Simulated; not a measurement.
# ThCl4 (I4_1/amd): V_Cl-H, q = 0

How does the lattice of ThCl4 (I4_1/amd) respond to V_Cl-H at charge 0, and which states lie at the filling edge? The model is a cell of 40 host atoms with 1 Cl taken out and 1 H put in.

Program: an electronic-structure code. Level of theory: plane-wave PAW DFT, PBEsol; relaxation and single points of a defect supercell. Results are calculated unless marked as measured.

**1. Set-up**

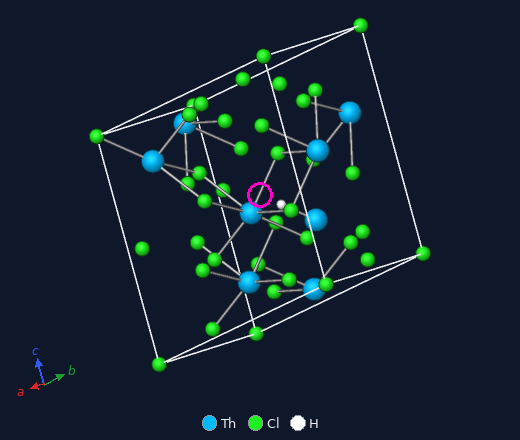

Start, viewed slightly off an axis; thorium blue, chlorine green, hydrogen white. A ring marks the centre wherever it is empty. Bonds to atoms that aren't drawn are left out. Some periodic images of atoms are drawn too.

The cell holds 40 atoms: 8 Th, 31 Cl and 1 H. Its edges and angles: a = 11.295 Å, b = 11.295 Å, c = 11.947 Å, α = 58.1°, β = 58.1°, γ = 63.9°. It derives from ThCl4 (space group I4_1/amd). Nearest the centre at fractional (0.621, 0.306, 0.694): H40 at 1.03 Å, Th7 at 2.71 Å, Th4 at 2.89 Å, Cl35 at 3.13 Å, Cl23 at 3.16 Å, Cl18 at 3.46 Å, Cl29 at 3.46 Å, Cl12 at 3.61 Å.

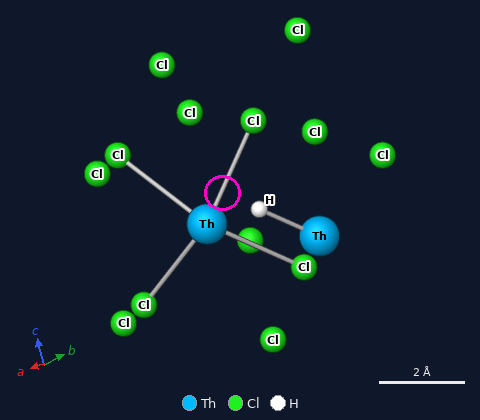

The atoms within 5 Å of the centre. A ring marks the centre wherever it is empty. Bonds to atoms that aren't drawn are left out.

The host's dielectric constants go in as inputs: (4.06, 4.06, 3.65) for the electrons alone, (11.69, 11.69, 6.61) with the ions, from a response run on this crystal (DFPT, PBEsol) at that run's own cell.

The cell's shortest repeat is 11.3 Å.

**2. Relaxing the atoms, PBEsol**

Each atom starts 0.03 Å or so off its site in a random direction: a symmetric start keeps its symmetry, and would miss off-centre moves and Jahn–Teller distortions. Forces are taken at one point at (¼, ¼, ¼).

q0.relax/input.yaml reads:

```yaml
crystal:
  lattice:
    - [0.0, 8.44763865, 7.49706721]
    - [8.44763865, 0.0, 7.49706721]
    - [8.44763865, 8.44763865, 0.0]
  atoms:
    - { symbol: Th, position: [0.125, 0.625, 0.875] }
    - { symbol: Th, position: [0.375, 0.875, 0.125] }
    - { symbol: Th, position: [0.625, 0.125, 0.375] }
    - { symbol: Th, position: [0.875, 0.375, 0.625] }
    - { symbol: Th, position: [0.0, 0.0, 0.0] }
    - { symbol: Th, position: [0.25, 0.25, 0.25] }
    - { symbol: Th, position: [0.5, 0.5, 0.5] }
    - { symbol: Th, position: [0.75, 0.75, 0.75] }
    - { symbol: Cl, position: [0.12067919, 0.80618994, 0.19381006] }
    - { symbol: Cl, position: [0.37067919, 0.05618994, 0.44381006] }
    - { symbol: Cl, position: [0.62067919, 0.30618994, 0.69381006] }
    - { symbol: Cl, position: [0.87067919, 0.55618994, 0.94381006] }
    - { symbol: Cl, position: [0.24567919, 0.43118994, 0.75432081] }
    - { symbol: Cl, position: [0.49567919, 0.68118994, 0.00432081] }
    - { symbol: Cl, position: [0.74567919, 0.93118994, 0.25432081] }
    - { symbol: Cl, position: [0.99567919, 0.18118994, 0.50432081] }
    - { symbol: Cl, position: [0.12932081, 0.44381006, 0.37067919] }
    - { symbol: Cl, position: [0.37932081, 0.69381006, 0.62067919] }
    - { symbol: Cl, position: [0.62932081, 0.94381006, 0.87067919] }
    - { symbol: Cl, position: [0.87932081, 0.19381006, 0.12067919] }
    - { symbol: Cl, position: [0.00432081, 0.81881006, 0.68118994] }
    - { symbol: Cl, position: [0.25432081, 0.06881006, 0.93118994] }
    - { symbol: Cl, position: [0.50432081, 0.31881006, 0.18118994] }
    - { symbol: Cl, position: [0.75432081, 0.56881006, 0.43118994] }
    - { symbol: Cl, position: [0.06881006, 0.25432081, 0.74567919] }
    - { symbol: Cl, position: [0.31881006, 0.50432081, 0.99567919] }
    - { symbol: Cl, position: [0.56881006, 0.75432081, 0.24567919] }
    - { symbol: Cl, position: [0.81881006, 0.00432081, 0.49567919] }
    - { symbol: Cl, position: [0.19381006, 0.87932081, 0.80618994] }
    - { symbol: Cl, position: [0.44381006, 0.12932081, 0.05618994] }
    - { symbol: Cl, position: [0.69381006, 0.37932081, 0.30618994] }
    - { symbol: Cl, position: [0.94381006, 0.62932081, 0.55618994] }
    - { symbol: Cl, position: [0.05618994, 0.37067919, 0.12932081] }
    - { symbol: Cl, position: [0.30618994, 0.62067919, 0.37932081] }
    - { symbol: Cl, position: [0.55618994, 0.87067919, 0.62932081] }
    - { symbol: Cl, position: [0.80618994, 0.12067919, 0.87932081] }
    - { symbol: Cl, position: [0.18118994, 0.99567919, 0.31881006] }
    - { symbol: Cl, position: [0.43118994, 0.24567919, 0.56881006] }
    - { symbol: Cl, position: [0.68118994, 0.49567919, 0.81881006] }
    - { symbol: Cl, position: [0.93118994, 0.74567919, 0.06881006] }
  supercell: [1, 1, 1]
  defects:
    - { vacancy: 10 }
    - { interstitial: { symbol: H, position: [0.574666, 0.379656, 0.620344] } }
basis:
  ecutwfc: 420
  xc_grid: 2
hamiltonian:
  xc: pbesol
kpoints:
  mp_grid: { grid: [1, 1, 1], shift: [0.25, 0.25, 0.25] }
scf:
  occupations: { method: fixed }
  max_iter: 100
output:
  forces: true
  charged_corrections:
    epsilon: [4.06, 4.06, 3.65]
    static_epsilon: [11.69, 11.69, 6.61]
    defect_position: [0.620679, 0.30619, 0.69381]
relax:
  f_tol: 0.02
  max_steps: 80
  random_displacement: { amplitude: 0.03, seed: 152 }
checkpoint:
  write: "../q0.relax.run"
  compress: false
  write_wavefunctions: true
  write_every: 100000
```

The run is started by

```bash
$ dft run input.yaml --threads 4 --pin off --max-ram 7536MiB --backend cpu --events-out ev --progress --plain --runs-dir out
```

Numbers of over 12 decimals in the logs are rounded to 6 here.

The program printed:

```text
[... repeated set-up lines and file paths are left out, and long positions are rounded to six places ...]
Engine: dft, aarch64-unknown-linux-gnu
Pseudopotentials: kind: paw
Pseudopotential: Th, paw, valence charge 12, recommended cutoff 420 eV (normal), Th.paw
Pseudopotential: Cl, paw, valence charge 7, recommended cutoff 420 eV (normal), Cl.paw
Pseudopotential: H, paw, valence charge 1, recommended cutoff 420 eV (normal), H.paw
Functional definition: PBEsol
  exchange = pbesol_x
  correlation = pbesol_c
Crystal: 40 atoms, lattice volume = 1070.020 Å³
Basis set: ecut = 420 eV, 20853 PW (Γ), exchange–correlation on 160×160×160 points (8 copies of the dense FFT grid, shifted against one another)
Bands: 197, of which v1, the nominal top of the filled ones, is band 157 counted from 1 (156 counted from 0)
Symmetry: 1 space group operations
k-points: 1
Non-local potential: Th, projectors of the file, l = 0: 3, l = 1: 2, l = 2: 2, l = 3: 3
Non-local potential: Cl, projectors of the file, l = 0: 2, l = 1: 2, l = 2: 2
Non-local potential: H, projectors of the file, l = 0: 2, l = 1: 1
PAW form: soft (Blöchl's): semilocal exchange-correlation on the pseudo side does not see the compensation charge
PAW frozen core: Th, regenerated for the run's functional, and the local potential with it (the file was generated under x = pbe(κ = 0.804, μ = 0.219515), c = pbe(β = 0.066725))
PAW frozen core: Cl, regenerated for the run's functional, and the local potential with it (the file was generated under x = pbe(κ = 0.804, μ = 0.219515), c = pbe(β = 0.066725))
PAW one-centre angular grid: Th, 590 points (default); XC on 64 Gauss nodes
PAW one-centre angular grid: Cl, 110 points (default); XC on 64 Gauss nodes
PAW one-centre angular grid: H, 110 points (default); XC on 64 Gauss nodes
Initial density: superposition of atomic densities (neutral atoms: chi_scale 0, normalization atom), corrected by the library's trained network
Initial wavefunctions: pseudopotential atomic-orbital guess
Functional: x = pbesol(κ = 0.804, μ = 0.123457), c = pbesol(β = 0.046)
SCF iter   1: F=—  HF=-137432.086792 eV  |F-HF|=—  |Δ(HF+E_count)|=         —  Δρ=6.10e-3  dr2=5.15e-1  ethr=1.77e-3  ⟨swp⟩=4.0  Hψ=625  notcnv=0  defer=32
preconditioner: auto → Resta (q_TF=auto, 2.224 Å⁻¹)  ε∞=4.6  [insulator: Δε(μ)=3.027 eV  Ē_g=10.308 eV  n_scr=188 (ndim 8)  ℏωp=19.6 eV  f_vac=0.070  ε∞_Penn≈4.6]
SCF iter   2: F=—  HF=-137431.992739 eV  |F-HF|=—  |Δ(HF+E_count)|=   9.41e-2  Δρ=2.55e-3  dr2=5.45e-2  ethr=1.64e-4  ⟨swp⟩=3.0  Hψ=313  notcnv=0  defer=36
SCF iter   3: F=—  HF=-137432.002313 eV  |F-HF|=—  |Δ(HF+E_count)|=   9.57e-3  Δρ=9.73e-4  dr2=8.20e-3  ethr=1.74e-5  ⟨swp⟩=3.0  Hψ=303  notcnv=0  defer=38
SCF iter   4: F=—  HF=-137432.006946 eV  |F-HF|=—  |Δ(HF+E_count)|=   4.63e-3  Δρ=1.60e-4  dr2=4.70e-4  ethr=2.61e-6  ⟨swp⟩=3.0  Hψ=328  notcnv=0  defer=38
SCF iter   5: F=—  HF=-137432.007249 eV  |F-HF|=—  |Δ(HF+E_count)|=   3.03e-4  Δρ=6.08e-5  dr2=8.67e-5  ethr=1.50e-7  ⟨swp⟩=3.0  Hψ=321  notcnv=0  defer=38
SCF iter   6: F=—  HF=-137432.007289 eV  |F-HF|=—  |Δ(HF+E_count)|=   4.04e-5  Δρ=2.12e-5  dr2=1.05e-5  ethr=2.76e-8  ⟨swp⟩=3.0  Hψ=321  notcnv=0  defer=38
SCF iter   7: F=-137432.007298 eV  HF=-137432.007297 eV  |F-HF|=6.67e-7  |Δ(HF+E_count)|=   8.35e-6  Δρ=7.11e-6  dr2=1.18e-6  ethr=3.18e-9  ⟨swp⟩=5.0  Hψ=673  notcnv=0
SCF 1 converged in 7 iterations: F = -137432.007298 eV  dr2 = 1.18e-6
  greatest PAW one-centre occupation: 0.980 electrons in one spin orbital (limit 2), on the Th atom at site 2 (counted from 0), in its partial waves of l = 0
relax step   1: F+E_penalty+E_count = -137432.00729810 eV  Δ(F+E_penalty+E_count) = +0.000e0 eV  max|allowed force component| = 5.280e0 eV/Å  Δτ_max = 0.0000 Å  (7 SCF iters, dr2 threshold 1.00e-5 eV, accepted)
[... the SCF cycles and remarks between the steps are left out from here to the last step ...]
relax step   2: F+E_penalty+E_count = -137432.93283457 eV  Δ(F+E_penalty+E_count) = -9.255e-1 eV  max|allowed force component| = 1.043e0 eV/Å  Δτ_max = 0.1948 Å  (6 SCF iters, dr2 threshold 1.00e-4 eV, accepted)
relax step   3: F+E_penalty+E_count = -137433.16575599 eV  Δ(F+E_penalty+E_count) = -2.329e-1 eV  max|allowed force component| = 4.378e-1 eV/Å  Δτ_max = 0.1947 Å  (5 SCF iters, dr2 threshold 6.80e-5 eV, accepted)
relax step   4: F+E_penalty+E_count = -137433.27639360 eV  Δ(F+E_penalty+E_count) = -1.106e-1 eV  max|allowed force component| = 3.120e-1 eV/Å  Δτ_max = 0.1949 Å  (6 SCF iters, dr2 threshold 1.20e-5 eV, accepted)
relax step   5: F+E_penalty+E_count = -137433.38248576 eV  Δ(F+E_penalty+E_count) = -1.061e-1 eV  max|allowed force component| = 2.327e-1 eV/Å  Δτ_max = 0.1952 Å  (6 SCF iters, dr2 threshold 1.71e-5 eV, accepted)
relax step   6: F+E_penalty+E_count = -137433.45674615 eV  Δ(F+E_penalty+E_count) = -7.426e-2 eV  max|allowed force component| = 1.401e-1 eV/Å  Δτ_max = 0.1866 Å  (6 SCF iters, dr2 threshold 2.75e-5 eV, accepted)
relax step   7: F+E_penalty+E_count = -137433.45350356 eV  Δ(F+E_penalty+E_count) = +3.243e-3 eV  max|allowed force component| = 3.546e-1 eV/Å  Δτ_max = 0.0814 Å  (6 SCF iters, dr2 threshold 7.11e-6 eV, rejected (line search))
relax step   8: F+E_penalty+E_count = -137433.46594528 eV  Δ(F+E_penalty+E_count) = -9.199e-3 eV  max|allowed force component| = 7.508e-2 eV/Å  Δτ_max = 0.0407 Å  (7 SCF iters, accepted)
relax step   9: F+E_penalty+E_count = -137433.47064723 eV  Δ(F+E_penalty+E_count) = -4.702e-3 eV  max|allowed force component| = 9.221e-3 eV/Å  Δτ_max = 0.0567 Å  (6 SCF iters, dr2 threshold 1.62e-6 eV, accepted)
relax step  10: F+E_penalty+E_count = -137433.47064727 eV  Δ(F+E_penalty+E_count) = -3.880e-8 eV  max|allowed force component| = 9.279e-3 eV/Å  Δτ_max = 0.0000 Å  (2 SCF iters, accepted)
SCF iter   1: F=—  HF=-137433.470057 eV  |F-HF|=—  |Δ(HF+E_count)|=         —  Δρ=5.15e-4  dr2=2.38e-3  ethr=9.70e-6  ⟨swp⟩=9.0  Hψ=431  notcnv=0  defer=38
SCF iter   2: F=—  HF=-137433.469810 eV  |F-HF|=—  |Δ(HF+E_count)|=   2.47e-4  Δρ=2.63e-4  dr2=5.53e-4  ethr=7.58e-7  ⟨swp⟩=4.0  Hψ=264  notcnv=0  defer=38
SCF iter   3: F=—  HF=-137433.469828 eV  |F-HF|=—  |Δ(HF+E_count)|=   1.72e-5  Δρ=5.82e-5  dr2=3.79e-5  ethr=1.76e-7  ⟨swp⟩=3.0  Hψ=330  notcnv=0  defer=38
SCF iter   4: F=—  HF=-137433.471073 eV  |F-HF|=—  |Δ(HF+E_count)|=   1.25e-3  Δρ=1.27e-5  dr2=2.73e-6  ethr=1.21e-8  ⟨swp⟩=3.0  Hψ=392  notcnv=0  defer=38
SCF iter   5: F=—  HF=-137433.471074 eV  |F-HF|=—  |Δ(HF+E_count)|=   1.35e-6  Δρ=4.70e-6  dr2=4.53e-7  ethr=8.69e-10  ⟨swp⟩=2.0  Hψ=275  notcnv=0  defer=38
SCF iter   6: F=-137433.471074 eV  HF=-137433.471074 eV  |F-HF|=4.00e-8  |Δ(HF+E_count)|=   3.22e-7  Δρ=1.23e-6  dr2=3.30e-8  ethr=3.18e-11  ⟨swp⟩=5.0  Hψ=672  notcnv=0
SCF 11 converged in 6 iterations: F = -137433.471074 eV  dr2 = 3.30e-8
relax step  11: F+E_penalty+E_count = -137433.47107440 eV  Δ(F+E_penalty+E_count) = -4.271e-4 eV  max|allowed force component| = 1.510e-2 eV/Å  Δτ_max = 0.0304 Å  (6 SCF iters, accepted)
NSCF: frozen V_eff on 1 k-points
the band table was solved once a step of the walk had ended and its energy, with any forces and stress, was formed, with the checks that follow a solve (973 applications of the Hamiltonian). They found nothing against the state; [...]
SCF converged after 6 iterations
Free energy (F): -137433.471074 eV
Harris-Foulkes:  -137433.471074 eV  (|F-HF|=4.00e-8)
Internal energy: -137433.471074 eV  (E = F + TS)
E sigma→0 (E₀):  -137433.471074 eV
Fermi energy:    4.244376 eV
--- Per-component energies (eV) ---
  E_band       = -1276.710696
  E_kinetic    = 6803.497499
  E_local      = -12607.134209  (includes V_loc(G=0)·N_el)
  E_nonlocal   = 2173.197086
  E_hartree    = 3921.744970
  E_xc         = -6382.560557
  E_vxc        = -5195.740871  (∫ρ·V_xc dr)
  E_paw        = -114883.052383  (= ΣΔE_a)
  E_vpaw       = -294.018877  (= ΣTr[D̂ρ^β])
  E_aug_tail   = 0.001779  (compensation charges beyond the density's cutoff)
  E_ewald      = -16462.695285
  E_core_change = 3.530024  (= ΣΔE_core)
  E_smearing   = -0.000000  (= −TS)
  E_closure    = 0.000000  (closes the sum)
  Σ components = -137433.471074   (vs F -137433.471074, Δ=0.00e0)
--- Forces (eV/Å), atoms counted from 1 ---
  atom   1  Th    -0.00209041     0.00200703    -0.00121412
  atom   2  Th     0.00111247    -0.00324532    -0.00434219
  atom   3  Th    -0.00054700     0.00280443    -0.00096033
  atom   4  Th     0.00111582     0.01509771     0.00502339
  atom   5  Th    -0.00028216     0.00186239     0.00166956
  atom   6  Th     0.00124242    -0.00237855    -0.00153156
  atom   7  Th     0.00137722    -0.01031094    -0.00919715
  atom   8  Th    -0.00109011    -0.00090941    -0.00098210
  atom   9  Cl    -0.00012359     0.00191301     0.00361701
  atom  10  Cl     0.00029062     0.00104919     0.00353632
  atom  11  Cl     0.00090040     0.00097226     0.00384111
  atom  12  Cl     0.00001729     0.00050819     0.00942468
  atom  13  Cl    -0.00424216     0.00261987     0.00433860
  atom  14  Cl     0.00098108    -0.00042473    -0.00044497
  atom  15  Cl    -0.00122599     0.00246477     0.00033797
  atom  16  Cl     0.00051474     0.00192390    -0.00098353
  atom  17  Cl    -0.00363007     0.00306400    -0.00627663
  atom  18  Cl     0.00051145     0.00201634    -0.00125491
  atom  19  Cl     0.00250972    -0.00002798    -0.00085626
  atom  20  Cl     0.00283617    -0.00460589    -0.00550446
  atom  21  Cl     0.00016469    -0.00152370    -0.00257610
  atom  22  Cl    -0.00131271    -0.00299569    -0.00370997
  atom  23  Cl    -0.00071452    -0.00909955    -0.00480029
  atom  24  Cl     0.00050490    -0.00257910     0.00405899
  atom  25  Cl    -0.00139890    -0.00153293     0.00148417
  atom  26  Cl    -0.00037412     0.00210428     0.00205244
  atom  27  Cl     0.00130201    -0.00157004     0.00115913
  atom  28  Cl    -0.00101653    -0.00048238     0.00071178
  atom  29  Cl    -0.00052106     0.00203226    -0.00086062
  atom  30  Cl     0.00449515     0.00185082    -0.00437313
  atom  31  Cl    -0.00000992     0.00178964    -0.00029371
  atom  32  Cl    -0.00060068     0.00025390     0.00085479
  atom  33  Cl    -0.00052025    -0.00117850     0.00070208
  atom  34  Cl     0.00028478    -0.00068857     0.00154628
  atom  35  Cl     0.00020271    -0.00121428     0.00020594
  atom  36  Cl     0.00282178     0.00139675     0.00329818
  atom  37  Cl    -0.00093268    -0.00058597     0.00661387
  atom  38  Cl     0.00131123     0.00421852    -0.00050594
  atom  39  Cl    -0.00171524    -0.00046015    -0.00130292
  atom  40  H     -0.00214204    -0.00619607    -0.00248188
  max |Σ_I F_I| component: 6.05e-5 eV/Å
--- Band table (eV) ---
  k-point 0: bands = ["-34.0429", "-34.0060", "-34.0037", "-33.9904", [... 189 left out ...] "8.1602", "8.1715", "8.1836", "8.1953"]
--- Relaxed structure (11 steps of the walk, 10 accepted, 0 SCFs on fresh bases) ---
  F+E_penalty+E_count = -137433.47107440 eV   max|allowed force component| = 1.510e-2 eV/Å
  atoms:
    - { symbol: Th, position: [0.124535, 0.625679, 0.872893] }
    - { symbol: Th, position: [0.370326, 0.872538, 0.128305] }
    - { symbol: Th, position: [0.622329, 0.127763, 0.375193] }
    - { symbol: Th, position: [0.866092, 0.377387, 0.623457] }
    - { symbol: Th, position: [-0.007488, 0.001893, -0.001227] }
    - { symbol: Th, position: [0.246068, 0.251533, 0.250199] }
    - { symbol: Th, position: [0.513395, 0.496753, 0.503973] }
    - { symbol: Th, position: [0.746968, 0.750515, 0.749320] }
    - { symbol: Cl, position: [0.115482, 0.805874, 0.194918] }
    - { symbol: Cl, position: [0.358291, 0.069925, 0.453468] }
    - { symbol: Cl, position: [0.881876, 0.546591, 0.930082] }
    - { symbol: Cl, position: [0.272909, 0.415219, 0.768313] }
    - { symbol: Cl, position: [0.501118, 0.673791, 0.011548] }
    - { symbol: Cl, position: [0.736309, 0.937771, 0.250427] }
    - { symbol: Cl, position: [0.980857, 0.190896, 0.496066] }
    - { symbol: Cl, position: [0.127301, 0.441871, 0.373559] }
    - { symbol: Cl, position: [0.373139, 0.702871, 0.612897] }
    - { symbol: Cl, position: [0.618404, 0.950864, 0.864302] }
    - { symbol: Cl, position: [0.878613, 0.191567, 0.122757] }
    - { symbol: Cl, position: [-0.005072, 0.825649, 0.687284] }
    - { symbol: Cl, position: [0.247215, 0.065702, 0.934546] }
    - { symbol: Cl, position: [0.506830, 0.314080, 0.175609] }
    - { symbol: Cl, position: [0.756644, 0.578886, 0.422817] }
    - { symbol: Cl, position: [0.061599, 0.254113, 0.747758] }
    - { symbol: Cl, position: [0.308569, 0.512688, 1.003065] }
    - { symbol: Cl, position: [0.567740, 0.757205, 0.242743] }
    - { symbol: Cl, position: [0.822986, -0.001816, 0.488732] }
    - { symbol: Cl, position: [0.191633, 0.878636, 0.808433] }
    - { symbol: Cl, position: [0.433274, 0.136227, 0.050303] }
    - { symbol: Cl, position: [0.689501, 0.386624, 0.298998] }
    - { symbol: Cl, position: [0.941316, 0.628052, 0.558368] }
    - { symbol: Cl, position: [0.052823, 0.373131, 0.128530] }
    - { symbol: Cl, position: [0.312064, 0.613533, 0.387526] }
    - { symbol: Cl, position: [0.553879, 0.871886, 0.627501] }
    - { symbol: Cl, position: [0.795453, 0.127304, 0.872400] }
    - { symbol: Cl, position: [0.185566, 0.989471, 0.326849] }
    - { symbol: Cl, position: [0.453169, 0.234244, 0.583946] }
    - { symbol: Cl, position: [0.667261, 0.504210, 0.810400] }
    - { symbol: Cl, position: [0.924781, 0.749253, 0.063958] }
    - { symbol: H, position: [0.653956, 0.359398, 0.641246] }
```

Elapsed: 81 s, on 4 threads of Arm Neoverse V1, shared host; peak memory 1.5 GiB; 5.2 min of CPU time.

(Continued in part 2 of 2.)

[Logs are printed without paths, hosts, clocks, repeated set-up lines and the standing remarks that a program may print on its own settings, such as how far it seeks lower states.]

[Hosts, paths, dates, database ids (printed as entryN), source tags and the programs' standing remarks are cut or masked in the printed files.]

[A defect's name tells the site on which it was built; relaxed atoms can leave that site.]

[For some hosts the program warned that the k-mesh of the response run may be too coarse for force constants and the static dielectric constant; such warnings are not shown here.]
